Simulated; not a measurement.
**C3H5N: one molecule under many settings**

Aim: run C3H5N under a spread of inputs, and see what each costs and gives.

The runs use an electronic-structure code, Gaussian basis; the settings change from run to run.

## (1) The relaxed structure

The structure was relaxed beforehand with PBE0-D4 in a triple-zeta def2 set.

SMILES `CC1C=N1`, 9 atoms, charge 0, spin multiplicity 1.

Atoms are counted from 1 here; the program's logs count them from 0.

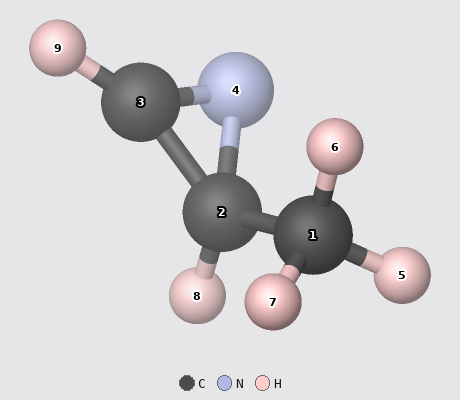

The geometry (carbon dark grey, nitrogen light blue, hydrogen pink); atoms are numbered from 1 in the order of the file.

## (2) wPBEh/x2c-TZVPPall

Set apart from the defaults: atoms shaken by 0.03 Å, density fitting with cc-pVTZ-jkfit, the search for lower states set to full.

File in.yaml:

```yaml
crystal:
  periodic: [false, false, false]
  atoms:
    - {symbol: C, position_ang: [-0.369849, 1.010139, 0.032521]}
    - {symbol: C, position_ang: [0.288563, -0.175762, -0.419517]}
    - {symbol: C, position_ang: [0.373095, -1.399379, 0.380374]}
    - {symbol: N, position_ang: [-0.475269, -1.509876, -0.520523]}
    - {symbol: H, position_ang: [-0.935114, 1.433036, -0.808334]}
    - {symbol: H, position_ang: [-1.092996, 0.816744, 0.883421]}
    - {symbol: H, position_ang: [0.314047, 1.772393, 0.424104]}
    - {symbol: H, position_ang: [1.014520, -0.051011, -1.144872]}
    - {symbol: H, position_ang: [0.850812, -2.035812, 1.248677]}
basis:
  gaussian: {orbitals: x2c-TZVPPall, fitting: {mean_field: cc-pVTZ-jkfit}}
hamiltonian: {xc: {name: wPBEh}}
scf: {lower_state_search: full}
output: {forces: true}
```

Run with:

```
> dft run in.yaml --threads 2 --pin off --events-out ev --progress --plain --max-ram 4352MiB
```

Standard output, shortened:

```text
Functional definition: wPBEh
  name "wPBEh"
  cite "Heyd, Scuseria & Ernzerhof, J. Chem. Phys. 118, 8207 (2003) doi:10.1063/1.1564060"
  cite "Krukau, Vydrov, Izmaylov & Scuseria, J. Chem. Phys. 125, 224106 (2006) doi:10.1063/1.2404663"
  cite "Heyd & Scuseria, J. Chem. Phys. 120, 7274 (2004) doi:10.1063/1.1668634"
  cite "Ernzerhof & Perdew, J. Chem. Phys. 109, 3313 (1998) doi:10.1063/1.476928"
  cite "Perdew, Burke & Ernzerhof, Phys. Rev. Lett. 77, 3865 (1996) doi:10.1103/PhysRevLett.77.3865"
  parent pbe
[...]
466 factors; integrals over basis functions are off by at most 6.7e-1 eV
466 factors; integrals over basis functions are off by at most 1.8e-7 eV
[...]
mean field -4678.58383348 eV, -171.9347846223 hartree, gradient 2.1e-5 eV, S^2 0.000000; 0 other end points of the search recorded, 0 dependent functions left out
[...]
reference -4678.58386981 eV, -171.9347859574 hartree; 15, 15 occupied and 179, 179 virtual orbitals, 466 factors
Total energy: -4678.58386981 eV, -171.9347859574 hartree
Relativity: scalar
Atom 0 at    -0.369849     1.010139     0.032521 Å, force    -2.111801     1.632438     1.397260 eV/Å
Atom 1 at     0.288563    -0.175762    -0.419517 Å, force     0.084741    -2.654144     1.593877 eV/Å
Atom 2 at     0.373095    -1.399379     0.380374 Å, force     1.320077    -0.824560     1.583168 eV/Å
Atom 3 at    -0.475269    -1.509876    -0.520523 Å, force    -0.238099     0.053497    -0.109484 eV/Å
Atom 4 at    -0.935114     1.433036    -0.808334 Å, force    -0.026676     0.273407     0.280779 eV/Å
Atom 5 at    -1.092996     0.816744     0.883421 Å, force     0.658229     0.081731    -1.027653 eV/Å
Atom 6 at     0.314047     1.772393     0.424104 Å, force     0.081076    -0.089236    -0.265127 eV/Å
Atom 7 at     1.014520    -0.051011    -1.144872 Å, force     1.373305     0.221976    -1.607159 eV/Å
Atom 8 at     0.850812    -2.035812     1.248677 Å, force    -1.140852     1.304893    -1.845661 eV/Å
Dipole moment:     0.318318     0.194914     0.278549 e Å
```

It took 3.3 s on 2 threads of Arm Neoverse V1, shared host.

Largest force 3.097 eV/Å, dipole 2.24 D.

## (3) wB97X/cc-pVDZ

Options: atoms shaken by 0.03 Å.

File in.yaml:

```yaml
crystal:
  periodic: [false, false, false]
  atoms:
    - {symbol: C, position_ang: [-0.399082, 1.077359, 0.123698]}
    - {symbol: C, position_ang: [0.311936, -0.176400, -0.417769]}
    - {symbol: C, position_ang: [0.438052, -1.397057, 0.374925]}
    - {symbol: N, position_ang: [-0.458018, -1.500638, -0.488023]}
    - {symbol: H, position_ang: [-0.896926, 1.490898, -0.760121]}
    - {symbol: H, position_ang: [-1.053841, 0.830888, 0.837858]}
    - {symbol: H, position_ang: [0.332648, 1.739549, 0.374414]}
    - {symbol: H, position_ang: [1.040527, -0.062710, -1.215177]}
    - {symbol: H, position_ang: [0.821982, -2.002070, 1.174051]}
basis:
  gaussian: {orbitals: cc-pVDZ}
hamiltonian: {xc: {name: wB97X}}
output: {forces: true}
```

Same command.

Standard output, shortened:

```text
Functional definition: wB97X
  name "wB97X"
  cite "Chai & Head-Gordon, J. Chem. Phys. 128, 084106 (2008) doi:10.1063/1.2834918"
  cite "Becke, J. Chem. Phys. 107, 8554 (1997) doi:10.1063/1.475007"
[...]
  # The coefficients of nought are those of the uniform gas.
[...]
      + exact_x_lr(omega)
[...]
      + integral(e_c_pw_opposite_spin*poly(b97_u_opposite, 1, cos1, cos2, cos3, cos4))
745 factors; integrals over basis functions are off by at most 8.1e-4 eV
247 factors; integrals over basis functions are off by at most 5.0e-6 eV
[...]
mean field -4678.88466448 eV, -171.9458399576 hartree, gradient 5.4e-5 eV, S^2 0.000000; 0 other end points of the search recorded, 0 dependent functions left out
[...]
reference -4678.88464100 eV, -171.9458390949 hartree; 15, 15 occupied and 66, 66 virtual orbitals, 745 factors
Total energy: -4678.88464100 eV, -171.9458390949 hartree
Atom 0 at    -0.399082     1.077359     0.123698 Å, force     1.401806    -2.175129    -5.435986 eV/Å
Atom 1 at     0.311936    -0.176400    -0.417769 Å, force    -0.374022    -0.445467     1.084464 eV/Å
Atom 2 at     0.438052    -1.397057     0.374925 Å, force    -0.029581     0.437277    -0.086382 eV/Å
Atom 3 at    -0.458018    -1.500638    -0.488023 Å, force    -0.439154     0.232616    -0.486486 eV/Å
Atom 4 at    -0.896926     1.490898    -0.760121 Å, force    -0.485981     0.320110     0.093758 eV/Å
Atom 5 at    -1.053841     0.830888     0.837858 Å, force    -2.813215    -0.834516     3.283169 eV/Å
Atom 6 at     0.332648     1.739549     0.374414 Å, force     2.235868     2.400391     1.382670 eV/Å
Atom 7 at     1.040527    -0.062710    -1.215177 Å, force     0.127591     0.382795    -0.340768 eV/Å
Atom 8 at     0.821982    -2.002070     1.174051 Å, force     0.376689    -0.318077     0.505561 eV/Å
Dipole moment:     0.306085     0.172121     0.266042 e Å
```

It took 3.2 s on 2 threads of Arm Neoverse V1, shared host.

Largest force 6.020 eV/Å, dipole 2.12 D.

## (4) RPA/def2-TZVPP

Options: a point charge of 2.00 e beside it, correlated electrons set to outside_noble_gas.

File in.yaml:

```yaml
crystal:
  periodic: [false, false, false]
  atoms:
    - {symbol: C, position_ang: [-0.374687, 1.038382, 0.045818]}
    - {symbol: C, position_ang: [0.323152, -0.205506, -0.415590]}
    - {symbol: C, position_ang: [0.413032, -1.403731, 0.383607]}
    - {symbol: N, position_ang: [-0.473691, -1.505678, -0.488755]}
    - {symbol: H, position_ang: [-0.921055, 1.506450, -0.777724]}
    - {symbol: H, position_ang: [-1.086811, 0.814228, 0.842289]}
    - {symbol: H, position_ang: [0.343994, 1.769948, 0.426539]}
    - {symbol: H, position_ang: [1.035893, -0.069837, -1.227444]}
    - {symbol: H, position_ang: [0.828473, -1.990556, 1.194157]}
basis:
  gaussian: {orbitals: def2-TZVPP, point_charges: [{charge: 2.00, position_ang: [4.427, 0.162, 0.097]}]}
hamiltonian: {xc: {name: HF}}
correlation: {method: rpa, electrons: outside_noble_gas}
```

The command is unchanged.

Standard output:

```text
Functional definition: HF
  name "HF"
  cite "Fock, Z. Phys. 61, 126 (1930) doi:10.1007/BF01340294"
  parent pbe
  exchange = exact_x
  correlation = 0
1147 factors; integrals over basis functions are off by at most 8.5e-4 eV
mean field evaluation 1: about -4649.1229 eV, gradient 3.0e1 eV
mean field evaluation 2: about -4649.1299 eV, gradient 3.0e1 eV
mean field evaluation 4: about -4651.6358 eV, gradient 4.3e0 eV
mean field evaluation 8: about -4651.6909 eV, gradient 3.6e-1 eV
mean field -4651.69185077 eV, -170.9465224857 hartree, gradient 3.7e-6 eV, S^2 0.000000; 0 other end points of the search recorded, 0 dependent functions left out; unrestricted orbitals would lower it
mean field evaluation 16: about -4651.6776 eV, gradient 3.2e-1 eV
4 core orbitals not correlated: weight in the atoms' cores, before any rotation towards them, 1.000 or more for the frozen orbitals, at most 0.000 for the correlated occupied ones
reference -4651.69185077 eV, -170.9465224857 hartree; 11, 11 occupied and 179, 179 virtual orbitals, 1147 factors
Total energy: -4673.96868059 eV, -171.7651808819 hartree
```

Wall time 3.3 s (2 threads of Arm Neoverse V1, shared host).

## (5) B97M-V/x2c-TZVPPall

Set apart from the defaults: density fitting with cc-pVTZ-jkfit.

in.yaml, as its differences from that of step 4:

```diff
@@ -13,4 +13,4 @@
 basis:
-  gaussian: {orbitals: def2-TZVPP, point_charges: [{charge: 2.00, position_ang: [4.427, 0.162, 0.097]}]}
-hamiltonian: {xc: {name: HF}}
-correlation: {method: rpa, electrons: outside_noble_gas}
+  gaussian: {orbitals: x2c-TZVPPall, fitting: {mean_field: cc-pVTZ-jkfit}}
+hamiltonian: {xc: {name: B97M-V}}
+output: {forces: true}
```

The command is unchanged.

Standard output, shortened:

```text
Functional definition: B97M-V
  name "B97M-V"
  cite "Mardirossian & Head-Gordon, J. Chem. Phys. 142, 074111 (2015) doi:10.1063/1.4907719"
  cite "Becke, J. Chem. Phys. 107, 8554 (1997) doi:10.1063/1.475007"
  cite "Vydrov & Van Voorhis, J. Chem. Phys. 133, 244103 (2010) doi:10.1063/1.3521275"
  # Of w^i u^j: cxij and so on, Table III.
[...]
  gx(w, u) = cx00 + cx01*u + cx02*u^2 + (cx10 + cx11*u)*w
  gss(w, u) = css00 + css02*u^2 + css10*w + (css32*w^3 + css42*w^4)*u^2
  gos(w, u) = cos00 + cos01*u + cos03*u^3 + cos10*w + cos32*w^3*u^2
[...]
      + integral(e_c_pw_mod_opposite_spin*gos(b97_w_opposite, b97_u_opposite)) + vv10(b, c)
466 factors; integrals over basis functions are off by at most 6.5e-1 eV
[...]
mean field -4683.99419397 eV, -172.1336117030 hartree, gradient 3.4e-5 eV, S^2 0.000000; 0 other end points of the search recorded, 0 dependent functions left out
[...]
Total energy: -4683.99424628 eV, -172.1336136256 hartree
Relativity: scalar
Atom 0 at    -0.374687     1.038382     0.045818 Å, force    -0.027443     0.028414     0.014164 eV/Å
Atom 1 at     0.323152    -0.205506    -0.415590 Å, force     0.201359     0.079062     0.015712 eV/Å
Atom 2 at     0.413032    -1.403731     0.383607 Å, force     0.093186     0.085396     0.063469 eV/Å
Atom 3 at    -0.473691    -1.505678    -0.488755 Å, force    -0.126072    -0.130097    -0.029318 eV/Å
Atom 4 at    -0.921055     1.506450    -0.777724 Å, force     0.100033    -0.073100     0.166856 eV/Å
Atom 5 at    -1.086811     0.814228     0.842289 Å, force     0.132920     0.047005    -0.151858 eV/Å
Atom 6 at     0.343994     1.769948     0.426539 Å, force    -0.152187    -0.124941    -0.073564 eV/Å
Atom 7 at     1.035893    -0.069837    -1.227444 Å, force    -0.138476    -0.019093     0.148209 eV/Å
Atom 8 at     0.828473    -1.990556     1.194157 Å, force    -0.083322     0.107354    -0.153668 eV/Å
Dipole moment:     0.303662     0.155994     0.265016 e Å
```

Run time: 8 s. Hardware: 2 threads of Arm Neoverse V1, shared host.

Largest force 0.217 eV/Å, dipole 2.08 D.

(Continued in part 2 of 2.)
